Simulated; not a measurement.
Read the following structure.

```cif
data_structure
_symmetry_space_group_name_H-M 'P 1'
_symmetry_Int_Tables_number 1
_cell_length_a 3.4988
_cell_length_b 3.4988
_cell_length_c 5.8280
_cell_angle_alpha 90.000
_cell_angle_beta 90.000
_cell_angle_gamma 90.000
_cell_volume 71.35
loop_
_atom_site_label
_atom_site_type_symbol
_atom_site_fract_x
_atom_site_fract_y
_atom_site_fract_z
_atom_site_occupancy
Mn1 Mn 0.00000 0.00000 0.00000 1
Mn2 Mn 0.50000 0.50000 0.00000 1
Mn3 Mn 0.50000 0.00000 0.67000 1
Mn4 Mn 0.00000 0.50000 0.33000 1
As1 As 0.50000 0.00000 0.26500 1
As2 As 0.00000 0.50000 0.73500 1
```

Give a crystallographic description of this input.

Answer. The material is Mn$_{2}$As. Space group P4/nmm (No. 129), lattice primitive tetragonal. With Z = 2, the cell contains 4 Mn, 2 As. The numbers of neighbours within bonding distance are Mn 5 to 8 (mean 6.5) and As 9. Not all metal-metal contacts are counted.

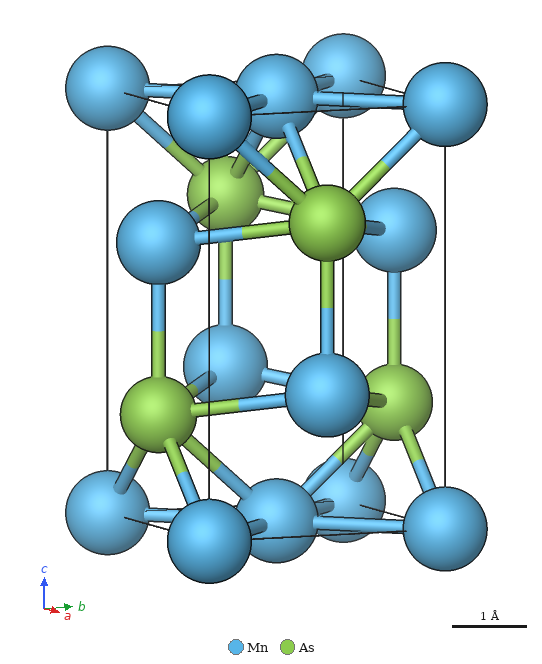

This ball-and-stick model is shown slightly off an axis. The wireframe shows the conventional unit cell. Colours: manganese blue, arsenic green.

Starting structure: a structure as deposited in the Crystallography Open Database. Earlier steps of the study may have refined or changed the cell and positions. It was run through an electronic-structure code as a DFT input.

At this level of theory the cell isn't at rest (forces up to 1.6 eV/Å), so its distances can differ from those at equilibrium, the more so the softer the solid.

A run of the PBEsol single point behind this (6 atoms in its input) took 16 s of wall time on one thread of Arm Neoverse V2, with a peak memory of 0.5 GiB. Launch command: `dft run input.yaml --threads 1 --pin off --max-ram 2560MiB --backend cpu --events-out ev --progress --plain --runs-dir out`. The host was shared, and the program was a development build.
